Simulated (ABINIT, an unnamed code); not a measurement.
# Excitons of Mg2Si (Fm-3m) on ever denser meshes, part 2 of 3

How far does the k mesh set the exciton binding of Mg2Si (Fm-3m)?

ABINIT 10.8.3 and the unnamed code; PBE and many-body steps on it, plane waves. Known limits of the many-body steps: not at the basis limit; mesh may overstate the screening; coarse k mesh; bindings not settled in the k mesh.

So far. Step 5 (Excitons): The lowest state lies at 2.189 eV, 0.106 eV under the direct gap. Step 6 (Triplet (no exchange term)): The lowest triplet lies at 2.140 eV; without spin-orbit coupling triplets are dark, so no spectrum is read.

### 7. Beyond Tamm-Dancoff

Level of this step: Bethe-Salpeter equation on PBE with a scissors shift, plane waves, norm-conserving pseudopotentials (ABINIT).

Input file run.abi:

```
acell 3*1.0 Angstrom
rprim 
  -0.000000000000 3.175000000000 3.175000000000
  3.175000000000 -0.000000000000 3.175000000000
  3.175000000000 3.175000000000 -0.000000000000
ntypat 2
znucl 12 14
natom 3
typat 1 1 2
xred 
  0.250000000000 0.250000000000 0.250000000000
  0.750000000000 0.750000000000 0.750000000000
  0.000000000000 0.000000000000 0.000000000000
pp_dirpath "pseudos"
pseudos "Mg.upf, Si.upf"
ecut 38
ngkpt 4 4 4
nshiftk 1
shiftk 0 0 0
kptopt 1
chksymbreak 0
istwfk *1
occopt 1
irdwfk 1
optdriver 99
bs_calctype 1
mbpt_sciss 0.433 eV
bs_loband 10
nband 16
bs_exchange_term 1
bs_coulomb_term 11
bs_coupling 1
bs_algorithm 1
bs_freq_mesh 0 6 0.05 eV
zcut 0.15 eV
ecuteps 4
ecutwfn 19
inclvkb 2
irdscr 1
indata_prefix "in"
outdata_prefix "out"
tmpdata_prefix "tmp"
```

Run with:

```sh
$ OMP_NUM_THREADS=1 mpirun -n 4 abinit run.abi > log
```

Numbers of over 12 decimals in the logs are rounded to 6 here.

The program printed:

```text
.Version 10.8.3 of ABINIT. v10.8.2 released Aug 2026.

 Symmetries : space group Fm -3 m (#225); Bravais cF (face-center cubic)
[... echo of the input left out ...]
== DATASET  1 ==================================================================
-   mpi_nproc: 4, omp_nthreads: 1 (-1 if OMP is not activated)

--- !DatasetInfo
iteration_state: {dtset: 1, }
dimensions: {natom: 3, nkpt: 8, mband: 16, nsppol: 1, nspinor: 1, nspden: 1, mpw: 1724, }
cutoff_energies: {ecut:  19.0, pawecutdg:  -1.0, }
electrons: {nelect:   2.40000000E+01, charge:   0.00000000E+00, occopt:   1.00000000E+00, tsmear:   1.00000000E-02, }

 Exciton: Calculation of dielectric properties by solving the Bethe-Salpeter equation
 in frequency domain and reciprocal space on a transitions basis set.
 Based on a program developed by L. Reining, V. Olevano, F. Sottile,
 S. Albrecht, and G. Onida. Incorporated in ABINIT by M. Giantomassi.

.Using double precision arithmetic ; gwpc =  8

[... cell and pseudopotentials left out ...]
--------------------------------------------------------------------------------

 ==== K-mesh for the wavefunctions ====
 Number of points in the irreducible wedge :     8
[... list of points left out ...]
 Together with 48 symmetry operations and time-reversal symmetry
 yields    64 points in the full Brillouin Zone.

 ==== Q-mesh for the screening function ====
 Number of points in the irreducible wedge :     8
[... list of points left out ...]
 Together with 48 symmetry operations and time-reversal symmetry
 yields    64 points in the full Brillouin Zone.

 vcoul_init : cutoff-mode = AUXILIARY_FUNCTION
 q-points for optical limit:   1
     1)      0.000010    0.000020    0.000030
 setmesh: FFT mesh size selected  =    24x   24x   24
[...]
q = (  0.000000  0.000000  1.102636) [r.l.u.]
 q = (  0.000000  0.954911  0.954911) [r.l.u.]
 q = (  0.954911  0.000000  0.954911) [r.l.u.]
 q = (  0.954911  0.954911  0.000000) [r.l.u.]
 Number of electrons calculated from density =   23.9113; Expected =   24.0000
 average of density, n =  0.055354
 r_s =    1.6278
 omega_plasma =   22.6949 [eV]

. Writing resonant excitonic Hamiltonian on file out_BSR; file size=   0.00 [Gb].
. Writing coupling excitonic Hamiltonian on file out_BSC; file size=   0.00 [Gb].
. Direct diagonalization of the full excitonic Hamiltonian, Matrix size= 1536
. Using LAPACK sequential version to solve FHv = ev with H positive definite.
 First excitonic eigenvalue:    2.19 [eV].
 Last  excitonic eigenvalue:   12.74 [eV].

 GW  direct gap       2.29  0.00 [eV]
 EXC direct gap       2.19  0.00 [eV]
 EXC binding energy   0.10  0.00 [eV]

 Excitonic eigenvalues up to the GW energy gap [eV]
769 (  2.19  0.00)
770 (  2.19  0.00)
771 (  2.19  0.00)
[...]
776 (  2.29  0.00)
777 (  2.29  0.00)

 Macroscopic dielectric function:
 omega [eV] <KS_RPA_nlf>  <GW_RPA_nlf>  <BSE>
   0.0000  31.3688   0.0000  26.7257   0.0000  26.8647  -0.0000
   0.0500  31.3824   0.0833  26.7338   0.0494  26.8748   0.0617
   0.1000  31.4234   0.1672  26.7582   0.0990  26.9052   0.1237
[...]
0.4000  32.2687   0.7107  27.2571   0.4128  27.5295   0.5211
   0.4500  32.5174   0.8138  27.4022   0.4700  27.7122   0.5952

 Writing KS-RPA macroscopic dielectric function without local fields to file: out_RPA_NLF_MDF
 Writing GW-RPA macroscopic dielectric function without local fields to file: out_GW_NLF_MDF
 Writing EXC Macroscopic dielectric function to file: out_EXC_MDF

== END DATASET(S) ==============================================================
================================================================================

 -outvars: echo values of variables after computation  --------
           etotal      0.0000000000E+00
            nband          16
             nkpt           8
          spgroup         225
 [... the other variables as echoed above ...]

 Calculation completed.
```

Numbers from this step:

| Property | Result |
| --- | --- |
| direct gap of the transition levels | 2.294 eV |
| transitions in the window | 768 |
| lowest state | 2.19 eV |
| binding of the lowest state below the direct gap | 0.1045 eV |
| Coulomb term of one mesh cell | 0.09220 eV |

The binding is 1.1 times the screened Coulomb term of one mesh cell (0.09 eV), so it is not shown settled.

The lowest state lies at 2.190 eV, 0.104 eV under the direct gap.

The ε₂ has structure finer than the step of the table below, so its rows give means over 0.25 eV, whole bins alone (the curve runs from 0 to 5.95 eV). Peaks (eV: height): BSE 2.250: 95.1, 2.800: 73.1; no electron-hole interaction 2.900: 115; Kohn-Sham, no shift 2.450: 113.

Mean over the three Cartesian directions of q; broadening 0.15 eV; transition window only. Limits: finite bands, cutoff and mesh; exciton not shown settled in the k mesh. The ε₂ by photon energy; means over each step:

```
photon energy (eV)    BSE  no electron-hole interaction  Kohn-Sham, no shift
              0.25  0.317                         0.252                0.430
              0.50  0.679                         0.532                0.931
              0.75   1.15                         0.876                 1.61
              1.00   1.83                          1.34                 2.66
              1.25   2.97                          2.04                 4.64
              1.50   5.26                          3.23                 9.56
              1.75   11.3                          5.64                 28.3
              2.00   37.2                          12.4                 68.4
              2.25   86.9                          38.8                 75.8
              2.50   63.3                          73.4                  102
              2.75   64.9                          83.6                 46.2
              3.00   44.7                          92.3                 22.9
              3.25   16.8                          34.6                 23.1
              3.50   13.4                          22.3                 20.2
              3.75   14.6                          23.7                 7.87
              4.00   10.6                          16.7                 3.99
              4.25   4.23                          6.20                 3.30
              4.50   2.86                          3.73                 3.18
              4.75   2.44                          3.19                 3.28
              5.00   2.53                          3.29                 4.10
              5.25   2.73                          3.47                 2.29
              5.50   3.19                          3.85                 1.67
              5.75   1.56                          1.93                 2.60
```

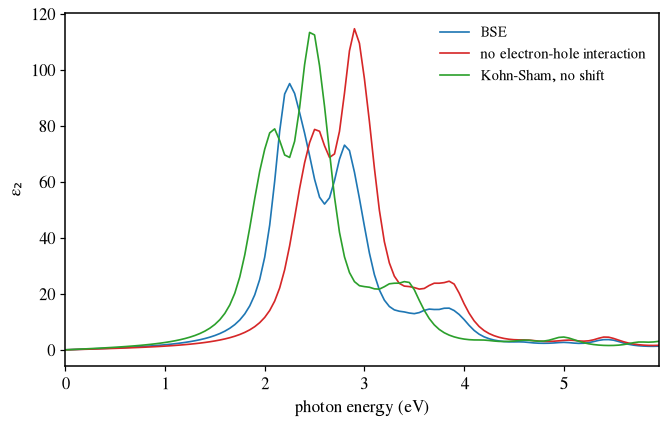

ε₂ against photon energy.

### 8. Dielectric constant by perturbation theory

This step: unnamed code; DFT, PBE, linear response to an electric field, plane waves, PAW.

ε∞ sets how strongly the crystal screens. Perturbation theory gives it with local fields and without a sum over empty bands.

Input file input.yaml:

```yaml
crystal:
  lattice:
    - [0.0, 3.175, 3.175]
    - [3.175, 0.0, 3.175]
    - [3.175, 3.175, 0.0]
  atoms:
    - { symbol: Mg, position: [0.25, 0.25, 0.25] }
    - { symbol: Mg, position: [0.75, 0.75, 0.75] }
    - { symbol: Si, position: [0.0, 0.0, 0.0] }
kpoints:
  mp_grid: { grid: [6, 6, 6] }
hamiltonian:
  xc: pbe
scf:
  occupations: { method: fixed }
dielectric: {}
```

Run with:

```sh
$ dft run input.yaml --threads 4 --pin off --max-ram 14745MiB --backend cpu --events-out ev --progress --plain --runs-dir out
```

The program printed:

```text
Engine: dft, aarch64-unknown-linux-gnu
Pseudopotentials: kind: paw
Pseudopotential: Mg, paw, valence charge 10, recommended cutoff 420 eV (normal), Mg.paw
Pseudopotential: Si, paw, valence charge 4, recommended cutoff 420 eV (normal), Si.paw
Functional definition: PBE
  parameter kappa = 0.804
  parameter beta = 0.066725
  exchange = pbe_x(kappa = kappa, mu = beta*pi^2/3)
  correlation = pbe_c(beta = beta)
[...]
site 1:
         1.85099   -0.00000   -0.00000
         0.00000    1.85099   -0.00000
         0.00000   -0.00000    1.85099
    site 2:
        -3.70199    0.00000    0.00000
        -0.00000   -3.70199    0.00000
        -0.00000    0.00000   -3.70199
  Z* charge neutrality: 2.171e-3 e pre-enforcement
  solved inside a basis spanned on kpoints, on 8×8×8 k-points, its susceptibility summed on 10×10×10: ε∞ is read to err by 5.5e-2, Z* by 2.1e-2 e (field_mesh: kpoints solves on kpoints); Z* is corrected for what the basis lacks
[key lines of the parts left out:]
SCF converged after 7 iterations
Free energy (F): -4483.871252 eV
Fermi energy:    5.895914 eV
```

It took 10 s on 4 threads; peak memory 0.49 GiB; 38 s of CPU time.

The field response gives a mean ε∞ of 15.34, which the model screening below takes as its input.

### 9. Model screening

This step: ABINIT 10.8.3; Bethe-Salpeter equation on PBE with a scissors shift, plane waves, norm-conserving pseudopotentials.

Edit run.abi of step 7 so:

```diff
@@ -28,8 +28,8 @@
 bs_loband 10
-nband 16
+nband 18
 bs_exchange_term 1
-bs_coulomb_term 11
-bs_coupling 1
-bs_algorithm 1
-bs_freq_mesh 0 6 0.05 eV
+bs_coulomb_term 21
+bs_coupling 0
+bs_algorithm 2
+bs_freq_mesh 0 8 0.05 eV
 zcut 0.15 eV
@@ -38,3 +38,6 @@
 inclvkb 2
-irdscr 1
+mdf_epsinf 15.34
+irdden 1
+bs_haydock_niter 300
+bs_haydock_tol -0.02 0
 indata_prefix "in"
```

Run with:

```sh
$ OMP_NUM_THREADS=1 mpirun -n 4 abinit run.abi > log
```

The program printed:

```text
.Version 10.8.3 of ABINIT. v10.8.2 released Aug 2026.

 Symmetries : space group Fm -3 m (#225); Bravais cF (face-center cubic)
[... echo of the input left out ...]
== DATASET  1 ==================================================================
-   mpi_nproc: 4, omp_nthreads: 1 (-1 if OMP is not activated)

--- !DatasetInfo
iteration_state: {dtset: 1, }
dimensions: {natom: 3, nkpt: 8, mband: 18, nsppol: 1, nspinor: 1, nspden: 1, mpw: 1724, }
cutoff_energies: {ecut:  19.0, pawecutdg:  -1.0, }
[...]
0.0500  31.5753   0.0834  26.9141   0.0495  28.6711   0.0645
   0.1000  31.6163   0.1673  26.9385   0.0991  28.7029   0.1294
[...]
0.4000  32.4623   0.7114  27.4380   0.4133  29.3563   0.5455
   0.4500  32.7113   0.8145  27.5833   0.4706  29.5476   0.6230

== END DATASET(S) ==============================================================
================================================================================

 -outvars: echo values of variables after computation  --------
           etotal      0.0000000000E+00
            nband          18
             nkpt           8
          spgroup         225
 [... the other variables as echoed above ...]

 Calculation completed.
```

Numbers from this step:

- direct gap of the transition levels: 2.294 eV
- transitions in the window: 1152
- Coulomb term of one mesh cell: 0.1666 eV

### 10. Empty states on the mesh, 6×6×6 mesh, 27 bands

This step: DFT, PBE, plane waves, norm-conserving pseudopotentials.

Input file run.abi:

```
acell 3*1.0 Angstrom
rprim 
  -0.000000000000 3.175000000000 3.175000000000
  3.175000000000 -0.000000000000 3.175000000000
  3.175000000000 3.175000000000 -0.000000000000
ntypat 2
znucl 12 14
natom 3
typat 1 1 2
xred 
  0.250000000000 0.250000000000 0.250000000000
  0.750000000000 0.750000000000 0.750000000000
  0.000000000000 0.000000000000 0.000000000000
pp_dirpath "pseudos"
pseudos "Mg.upf, Si.upf"
ecut 38
ngkpt 6 6 6
nshiftk 1
shiftk 0.11 0.21 0.31
kptopt 3
chksymbreak 0
iscf -2
irdden 1
istwfk *1
nband 27
nbdbuf 4
tolwfr 1e-09
nstep 60
prtvol 0
indata_prefix "in"
outdata_prefix "out"
tmpdata_prefix "tmp"
```

The program printed:

```text
.Version 10.8.3 of ABINIT. v10.8.2 released Aug 2026.

 Symmetries : space group Fm -3 m (#225); Bravais cF (face-center cubic)
[... echo of the input left out ...]
== DATASET  1 ==================================================================
-   mpi_nproc: 4, omp_nthreads: 1 (-1 if OMP is not activated)

--- !DatasetInfo
iteration_state: {dtset: 1, }
dimensions: {natom: 3, nkpt: 216, mband: 27, nsppol: 1, nspinor: 1, nspden: 1, mpw: 4877, }
cutoff_energies: {ecut:  38.0, pawecutdg:  -1.0, }
[...]
-0.18338    0.14455    0.14883    0.15045    0.22461    0.24430    0.24744    0.24877
   0.35131    0.35867    0.39260    0.42049    0.42090    0.42882    0.56721    0.76424
   0.76710    0.77438    0.82274
 prteigrs : prtvol=0 or 1, do not print more k-points.

== END DATASET(S) ==============================================================
================================================================================

 -outvars: echo values of variables after computation  --------
            nband          27
             nkpt         216
          spgroup         225
 [... the other variables as echoed above ...]

 Calculation completed.
```

Numbers from this step:

```yaml
gap: 0.2748 eV
k_of_the_valence_top: 0.0183, 0.035, 0.0517
k_of_the_conduction_bottom: 0.0183, -0.465, -0.4483
least_direct_gap: 2.018 eV
k_points_computed: 216
lowest_point_of_the_top_converged_band_above_the_valence_top: 11.06 eV
```

On this mesh the gap is 0.275 eV.

### 11. Denser, shifted k mesh (6×6×6)

This step: Bethe-Salpeter equation on PBE with a scissors shift, plane waves, norm-conserving pseudopotentials.

Edit run.abi of step 10 so:

```diff
@@ -21,10 +21,23 @@
 chksymbreak 0
-iscf -2
+istwfk *1
+occopt 1
+irdwfk 1
+optdriver 99
+bs_calctype 1
+mbpt_sciss 0.433 eV
+bs_loband 10
+nband 18
+bs_exchange_term 1
+bs_coulomb_term 21
+bs_coupling 0
+bs_algorithm 2
+bs_freq_mesh 0 8 0.05 eV
+zcut 0.15 eV
+ecuteps 3
+ecutwfn 19
+inclvkb 2
+mdf_epsinf 15.34
 irdden 1
-istwfk *1
-nband 27
-nbdbuf 4
-tolwfr 1e-09
-nstep 60
-prtvol 0
+bs_haydock_niter 300
+bs_haydock_tol -0.02 0
 indata_prefix "in"
```

The program printed:

```text
.Version 10.8.3 of ABINIT. v10.8.2 released Aug 2026.

 Symmetries : space group Fm -3 m (#225); Bravais cF (face-center cubic)
[... echo of the input left out ...]
== DATASET  1 ==================================================================
-   mpi_nproc: 4, omp_nthreads: 1 (-1 if OMP is not activated)

--- !DatasetInfo
iteration_state: {dtset: 1, }
dimensions: {natom: 3, nkpt: 216, mband: 18, nsppol: 1, nspinor: 1, nspden: 1, mpw: 1726, }
cutoff_energies: {ecut:  19.0, pawecutdg:  -1.0, }
[...]
0.0500  18.7604   0.0382  16.3234   0.0238  16.9718   0.0288
   0.1000  18.7792   0.0766  16.3352   0.0477  16.9861   0.0577
[...]
0.4000  19.1657   0.3218  16.5753   0.1975  17.2770   0.2406
   0.4500  19.2786   0.3672  16.6448   0.2244  17.3615   0.2739

== END DATASET(S) ==============================================================
================================================================================

 -outvars: echo values of variables after computation  --------
           etotal      0.0000000000E+00
            nband          18
             nkpt         216
          spgroup         225
 [... the other variables as echoed above ...]

 Calculation completed.
```

Numbers from this step:

```yaml
direct_gap_of_the_transition_levels: 2.451 eV
transitions_in_the_window: 3888
coulomb_term_of_one_mesh_cell: 0.1111 eV
```

Mean over the three Cartesian directions of q; broadening 0.15 eV; transition window only. Limits: finite bands, cutoff and mesh; exciton not shown settled in the k mesh. Table of ε₂ by photon energy; read off at these points:

```
photon energy (eV)    BSE  no electron-hole interaction  Kohn-Sham, no shift
              0.00      0                             0                    0
              0.50  0.303                         0.248                0.407
              1.00  0.758                         0.598                 1.07
              1.50   1.80                          1.29                 2.92
              2.00   6.47                          3.52                 18.6
              2.50   42.5                          24.4                 54.8
              2.65   47.1                          34.1                 59.7
              2.80   49.0                          45.5                 45.9
              3.00   46.0                          57.6                 23.0
              3.10   36.2                          59.5                 18.5
              3.50   13.0                          19.7                 15.5
              4.00   10.2                          14.5                 9.28
              4.50   7.45                          9.02                 7.58
              5.00   6.56                          7.41                 5.57
              5.50   5.03                          5.25                 3.61
              6.00   3.99                          3.55                 2.28
              6.50   2.93                          2.21                 1.46
              7.00   1.91                          1.38                 1.10
              7.50   1.74                          1.07                0.764
```

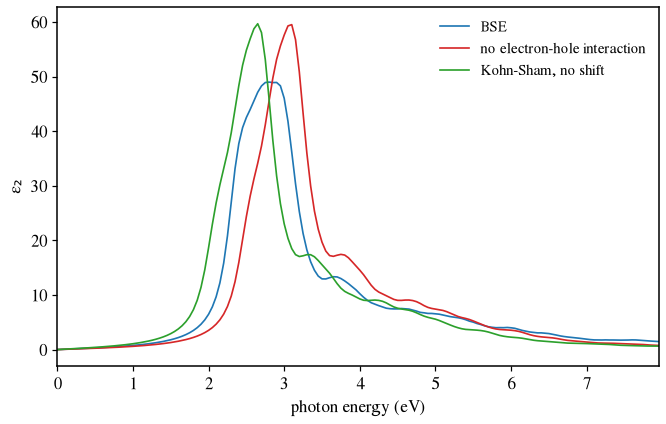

ε₂, plotted against photon energy.

### 12. Empty states on the mesh, 8×8×8 mesh, 27 bands

This step: DFT, PBE, plane waves, norm-conserving pseudopotentials.

Input file run.abi:

```
acell 3*1.0 Angstrom
rprim 
  -0.000000000000 3.175000000000 3.175000000000
  3.175000000000 -0.000000000000 3.175000000000
  3.175000000000 3.175000000000 -0.000000000000
ntypat 2
znucl 12 14
natom 3
typat 1 1 2
xred 
  0.250000000000 0.250000000000 0.250000000000
  0.750000000000 0.750000000000 0.750000000000
  0.000000000000 0.000000000000 0.000000000000
pp_dirpath "pseudos"
pseudos "Mg.upf, Si.upf"
ecut 38
ngkpt 8 8 8
nshiftk 1
shiftk 0.11 0.21 0.31
kptopt 3
chksymbreak 0
iscf -2
irdden 1
istwfk *1
nband 27
nbdbuf 4
tolwfr 1e-09
nstep 60
prtvol 0
indata_prefix "in"
outdata_prefix "out"
tmpdata_prefix "tmp"
```

The program printed:

```text
.Version 10.8.3 of ABINIT. v10.8.2 released Aug 2026.

 Symmetries : space group Fm -3 m (#225); Bravais cF (face-center cubic)
[... echo of the input left out ...]
== DATASET  1 ==================================================================
-   mpi_nproc: 4, omp_nthreads: 1 (-1 if OMP is not activated)

--- !DatasetInfo
iteration_state: {dtset: 1, }
dimensions: {natom: 3, nkpt: 512, mband: 27, nsppol: 1, nspinor: 1, nspden: 1, mpw: 4891, }
cutoff_energies: {ecut:  38.0, pawecutdg:  -1.0, }
[...]
-0.18366    0.14728    0.14982    0.15074    0.22258    0.24475    0.24653    0.24723
   0.35465    0.35906    0.39110    0.42008    0.42031    0.42505    0.56539    0.76923
   0.77079    0.77507    0.82918
 prteigrs : prtvol=0 or 1, do not print more k-points.

== END DATASET(S) ==============================================================
================================================================================

 -outvars: echo values of variables after computation  --------
            nband          27
             nkpt         512
          spgroup         225
 [... the other variables as echoed above ...]

 Calculation completed.
```

This step gave:

```yaml
gap: 0.2435 eV
k_of_the_valence_top: 0.0138, 0.0263, 0.0388
k_of_the_conduction_bottom: 0.0138, -0.4737, -0.4612
least_direct_gap: 1.955 eV
k_points_computed: 512
lowest_point_of_the_top_converged_band_above_the_valence_top: 11.01 eV
```

On this mesh the gap is 0.244 eV.

(Continued in part 3 of 3.)

[Paths, hosts, dates, memory and timing lines, banners, echoed tables and standing remarks are left out of the program output.]

[Logs are printed without paths, hosts, clocks, repeated set-up lines and the standing remarks that a program may print on its own settings, such as how far it seeks lower states.]

[Runs of the session that timed out or met a known fault of the program may be left out.]

[Hosts, paths, dates, database ids (printed as entryN), source tags and the programs' standing remarks are cut or masked in the printed files.]

[G0W0 gaps are taken among the corrected bands and points alone; a level outside them can change the order at an edge.]

[Where the unnamed code stands beside ABINIT at settings called matched, ABINIT's density can come from a denser mesh and the files from another edition; pairs whose starting gaps differed by over 0.03 eV were left out, so agreement reads better than it is.]
